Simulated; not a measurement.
# C2H3GaS: one molecule under many settings, part 2 of 2

Gaussian basis; the settings change from run to run. The steps go on from the part before.

## Step 8: wB97X-V/def2-TZVPD

This run has multiplicity 3, atoms shaken by 0.15 Å, a point charge of 2.00 e beside it, the search for lower states set to full.

File in.yaml:

```yaml
crystal:
  periodic: [false, false, false]
  atoms:
    - {symbol: C, position_ang: [-1.670430, -1.186047, -0.487753]}
    - {symbol: C, position_ang: [-0.979180, -0.485200, -0.057785]}
    - {symbol: Ga, position_ang: [0.706040, 0.488709, 0.666561]}
    - {symbol: S, position_ang: [2.338586, 1.134085, -0.228148]}
    - {symbol: H, position_ang: [-2.669999, -1.395156, -0.894519]}
    - {symbol: H, position_ang: [0.672498, 0.516030, 2.511680]}
    - {symbol: H, position_ang: [1.400749, 1.193402, -1.583333]}
basis:
  gaussian: {orbitals: def2-TZVPD, point_charges: [{charge: 2.00, position_ang: [7.087, -0.278, 0.351]}]}
magnetization: {spin_polarized: true, initial_magnetization: 2}
hamiltonian: {xc: {name: wB97X-V}}
scf: {lower_state_search: full}
```

Launch:

```sh
$ dft run in.yaml --threads 2 --pin off --events-out ev --progress --plain --max-ram 4352MiB
```

Output:

```text
Functional definition: wB97X-V
  name "wB97X-V"
  cite "Mardirossian & Head-Gordon, Phys. Chem. Chem. Phys. 16, 9904 (2014) doi:10.1039/C3CP54374A"
  cite "Becke, J. Chem. Phys. 107, 8554 (1997) doi:10.1063/1.475007"
  cite "Vydrov & Van Voorhis, J. Chem. Phys. 133, 244103 (2010) doi:10.1063/1.3521275"
  parameter omega = 0.3/bohr
  parameter cx = 0.167
  parameter cx1 = 0.603
  parameter cx2 = 1.194
  parameter css0 = 0.556
  parameter css1 = -0.257
  parameter cos0 = 1.219
  parameter cos1 = -1.850
  parameter b = 6.0
  parameter c = 0.01
  exchange = spin_sum(e_x_unif_sr(omega)*poly(b97_u_x, 1 - cx, cx1, cx2)) + cx*exact_x_sr(omega) + exact_x_lr(omega)
  correlation = spin_sum(e_c_pw_same_spin*poly(b97_u_same, css0, css1))
      + integral(e_c_pw_opposite_spin*poly(b97_u_opposite, cos0, cos1)) + vv10(b, c)
1207 factors; their error is unknown
354 factors; integrals over basis functions are off by at most 5.6e-5 eV
mean field evaluation 1: about -65314.9483 eV, gradient 3.9e1 eV
mean field evaluation 2: about -65311.1778 eV, gradient 4.8e1 eV
mean field evaluation 4: about -65322.1134 eV, gradient 3.0e0 eV
mean field evaluation 8: about -65322.2739 eV, gradient 2.7e-1 eV
mean field evaluation 16: about -65322.4692 eV, gradient 2.0e-2 eV
mean field evaluation 32: about -65315.0985 eV, gradient 3.9e1 eV
mean field evaluation 64: about -65322.2507 eV, gradient 1.7e0 eV
mean field evaluation 96: about -65322.0344 eV, gradient 5.7e0 eV
mean field evaluation 128: about -65322.3461 eV, gradient 3.1e-1 eV
mean field evaluation 160: about -65316.6567 eV, gradient 2.8e1 eV
mean field evaluation 192: about -65322.2094 eV, gradient 5.1e-1 eV
a density is far from that of the atoms, so the factors are made again for it
1423 factors; integrals over basis functions are off by at most 1.4e-3 eV
382 factors; integrals over basis functions are off by at most 2.7e-5 eV
mean field -65322.47009604 eV, -2400.5564988689 hartree, gradient 2.2e-5 eV, S^2 2.017475; 0 other end points of the search recorded, 0 dependent functions left out
reference -65322.47009888 eV, -2400.5564989732 hartree; 32, 30 occupied and 169, 171 virtual orbitals, 1423 factors
Total energy: -65322.47009888 eV, -2400.5564989732 hartree
```

Wall time 3.7 min (2 threads of Arm Neoverse V1, shared host); peak memory 1.4 GiB.

⟨S²⟩ 2.017.

## Step 9: CAM-B3LYP/aug-pcseg-2

Set apart from the defaults: finite nuclei, a point charge of 0.50 e beside it, high accuracy.

File in.yaml:

```yaml
crystal:
  periodic: [false, false, false]
  atoms:
    - {symbol: C, position_ang: [-1.807688, -0.921790, -0.516561]}
    - {symbol: C, position_ang: [-0.857929, -0.430517, 0.046525]}
    - {symbol: Ga, position_ang: [0.650279, 0.349429, 0.917680]}
    - {symbol: S, position_ang: [2.241645, 1.118260, -0.379137]}
    - {symbol: H, position_ang: [-2.647297, -1.356019, -1.010487]}
    - {symbol: H, position_ang: [0.810766, 0.467812, 2.455392]}
    - {symbol: H, position_ang: [1.610224, 0.772814, -1.513402]}
basis:
  gaussian: {orbitals: aug-pcseg-2, nuclear_model: gaussian, point_charges: [{charge: 0.50, position_ang: [4.784, -0.865, 0.285]}]}
hamiltonian: {xc: {name: CAM-B3LYP}}
accuracy: high
output: {forces: true}
```

Launched as before.

Output:

```text
Functional definition: CAM-B3LYP
  name "CAM-B3LYP"
  cite "Yanai, Tew & Handy, Chem. Phys. Lett. 393, 51 (2004) doi:10.1016/j.cplett.2004.06.011"
  cite "Iikura, Tsuneda, Yanai & Hirao, J. Chem. Phys. 115, 3540 (2001) doi:10.1063/1.1383587"
  cite "Becke, Phys. Rev. A 38, 3098 (1988) doi:10.1103/PhysRevA.38.3098"
  cite "Lee, Yang & Parr, Phys. Rev. B 37, 785 (1988) doi:10.1103/PhysRevB.37.785"
  cite "Vosko, Wilk & Nusair, Can. J. Phys. 58, 1200 (1980) doi:10.1139/p80-159"
  parameter alpha = 0.19
  parameter beta = 0.46
  parameter omega = 0.33/bohr
  parameter ac = 0.81
  # Exact exchange under (alpha + beta erf(omega r))/r, Becke's under what is left of 1/r.
  exchange = (1 - alpha - beta)*b88_x + beta*b88_x_sr(omega) + alpha*exact_x + beta*exact_x_lr(omega)
  correlation = (1 - ac)*vwn5_c + ac*lyp_c
3919 factors; integrals over basis functions are off by at most 4.0e-9 eV
922 factors; integrals over basis functions are off by at most 2.0e-9 eV
mean field evaluation 1: about -65334.6562 eV, gradient 5.0e1 eV
mean field evaluation 2: about -65335.1137 eV, gradient 4.7e1 eV
mean field evaluation 4: about -65340.1819 eV, gradient 2.5e0 eV
mean field evaluation 8: about -65340.2967 eV, gradient 3.1e-1 eV
mean field evaluation 16: about -65340.2969 eV, gradient 1.1e-4 eV
mean field -65340.29693865 eV, -2401.2116232513 hartree, gradient 9.8e-8 eV, S^2 0.000000; 0 other end points of the search recorded, 0 dependent functions left out
the calculation of the forces begins
reference -65340.29696315 eV, -2401.2116241519 hartree; 31, 31 occupied and 239, 239 virtual orbitals, 3919 factors
Total energy: -65340.29696315 eV, -2401.2116241519 hartree
Atom 0 at    -1.807688    -0.921790    -0.516561 Å, force     0.550871     0.272636     0.323727 eV/Å
Atom 1 at    -0.857929    -0.430517     0.046525 Å, force    -0.409777    -0.220187    -0.323017 eV/Å
Atom 2 at     0.650279     0.349429     0.917680 Å, force    -0.465203    -0.126147     0.316616 eV/Å
Atom 3 at     2.241645     1.118260    -0.379137 Å, force     0.249254    -0.096690    -0.127539 eV/Å
Atom 4 at    -2.647297    -1.356019    -1.010487 Å, force     0.052582     0.034839     0.043496 eV/Å
Atom 5 at     0.810766     0.467812     2.455392 Å, force     0.058098    -0.008781    -0.182112 eV/Å
Atom 6 at     1.610224     0.772814    -1.513402 Å, force     0.125104     0.003730     0.023643 eV/Å
Dipole moment:    -0.559882    -0.053723    -0.053726 e Å
```

Run time: 58 s. Hardware: 2 threads of Arm Neoverse V1, shared host; peak memory 2.5 GiB.

Largest force 0.695 eV/Å, dipole 2.71 D.

## Step 10: PBEsol/cc-pVTZ

This run has coordinates scaled by 1.05, a grid of angular degree 23, high accuracy.

File in.yaml:

```yaml
crystal:
  periodic: [false, false, false]
  atoms:
    - {symbol: C, position_ang: [-1.898072, -0.967879, -0.542389]}
    - {symbol: C, position_ang: [-0.900826, -0.452042, 0.048851]}
    - {symbol: Ga, position_ang: [0.682793, 0.366901, 0.963564]}
    - {symbol: S, position_ang: [2.353728, 1.174173, -0.398094]}
    - {symbol: H, position_ang: [-2.779662, -1.423820, -1.061011]}
    - {symbol: H, position_ang: [0.851304, 0.491203, 2.578161]}
    - {symbol: H, position_ang: [1.690735, 0.811455, -1.589072]}
basis:
  gaussian: {orbitals: cc-pVTZ, final_grid: {core_spheres: 8, valence_spheres: 7, degree: 23}}
hamiltonian: {xc: {name: PBEsol}}
accuracy: high
output: {forces: true}
```

Same command.

Output:

```text
Functional definition: PBEsol
  name "PBEsol"
  cite "Perdew et al., Phys. Rev. Lett. 100, 136406 (2008) doi:10.1103/PhysRevLett.100.136406"
  cite "Perdew, Burke & Ernzerhof, Phys. Rev. Lett. 77, 3865 (1996) doi:10.1103/PhysRevLett.77.3865"
  parent pbesol
  exchange = pbesol_x
  correlation = pbesol_c
2903 factors; integrals over basis functions are off by at most 1.8e-8 eV
mean field evaluation 1: about -65248.1063 eV, gradient 5.9e1 eV
mean field evaluation 2: about -65201.3768 eV, gradient 1.3e2 eV
mean field evaluation 4: about -65253.8198 eV, gradient 3.0e1 eV
mean field evaluation 8: about -65256.0397 eV, gradient 2.6e-1 eV
mean field evaluation 16: about -65256.0317 eV, gradient 9.5e-5 eV
mean field -65256.03165793 eV, -2398.1149313019 hartree, gradient 4.9e-8 eV, S^2 0.000000; 0 other end points of the search recorded, 0 dependent functions left out
the calculation of the forces begins
reference -65256.03166143 eV, -2398.1149314308 hartree; 31, 31 occupied and 148, 148 virtual orbitals, 2903 factors
Total energy: -65256.03166143 eV, -2398.1149314308 hartree
Atom 0 at    -1.898072    -0.967879    -0.542389 Å, force     2.120206     1.096661     1.258457 eV/Å
Atom 1 at    -0.900826    -0.452042     0.048851 Å, force    -2.046155    -1.058778    -1.243783 eV/Å
Atom 2 at     0.682793     0.366901     0.963564 Å, force    -0.194391    -0.109871    -0.499703 eV/Å
Atom 3 at     2.353728     1.174173    -0.398094 Å, force    -1.354495    -0.686674    -0.211969 eV/Å
Atom 4 at    -2.779662    -1.423820    -1.061011 Å, force     1.115796     0.577133     0.660126 eV/Å
Atom 5 at     0.851304     0.491203     2.578161 Å, force    -0.104702    -0.075814    -0.943675 eV/Å
Atom 6 at     1.690735     0.811455    -1.589072 Å, force     0.463741     0.257343     0.980549 eV/Å
Dipole moment:    -0.214192    -0.108641    -0.037392 e Å
```

Wall time 11 s (2 threads of Arm Neoverse V1, shared host); peak memory 0.61 GiB.

Largest force 2.698 eV/Å, dipole 1.17 D.

## Step 11: The runs in one table

```tsv
level	charge	multiplicity	geometry	functions	energy (eV)	time
r2SCAN/def2-mTZVP	-1	2	shaken	105	-65315.629	12 s
PBEsol/STO-3G	0	1	relaxed	40	-64490.730	2.4 s
r2SCAN/def2-SVPD	0	1	relaxed	129	-65321.652	5 s
SVWN5/aug-pcseg-2	0	1	relaxed	270	-65199.312	3.6 s
r2SCANh/6-31G	0	1	relaxed	66	-65321.413	2.6 s
wPBEh/x2c-TZVPPall	0	1	relaxed	194	-65871.876	6.5 s
wB97X-V/def2-TZVPD	0	3	shaken, point charge	201	-65322.470	3.7 min
CAM-B3LYP/aug-pcseg-2	0	1	relaxed, point charge	270	-65340.297	58 s
PBEsol/cc-pVTZ	0	1	scaled	179	-65256.032	11 s
```

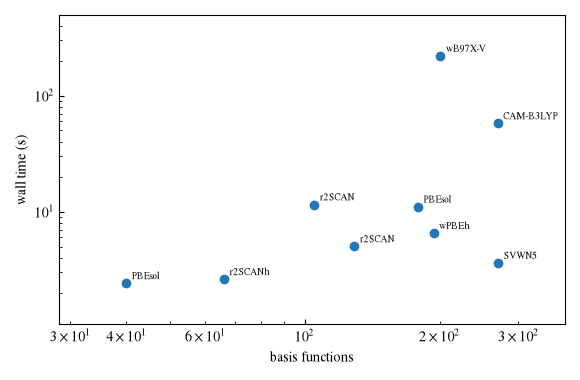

Wall time against the number of basis functions (shared host).

## Step 12: Outcome

The summary covers parts 1 to 2.

```
                                         quantity                        value
                                             runs                            9
                                         quickest         PBEsol/STO-3G, 2.4 s
                                          slowest  wB97X-V/def2-TZVPD, 3.7 min
spread of total energies, same state and geometry                    1381.1 eV
                  dipole, same state and geometry               1.27 to 1.90 D
```

**Reading.** Run time spans a factor of 91, from PBEsol/STO-3G to wB97X-V/def2-TZVPD. The jobs differ in tasks and options as well as level. The totals spread over 1381 eV; they can't be compared across methods or bases. Some of these runs are scalar-relativistic and others not, which shifts the totals of all-electron atoms past neon by eV; core potentials, where a basis has them, take the core out of the total altogether. At the PBE0-D4/def2-TZVP geometry and in the same state, runs without warnings or point charges leave forces up to 7.88 eV/Å (PBEsol/STO-3G). At that geometry and state the dipole changes by 49 % between the lowest and highest value.
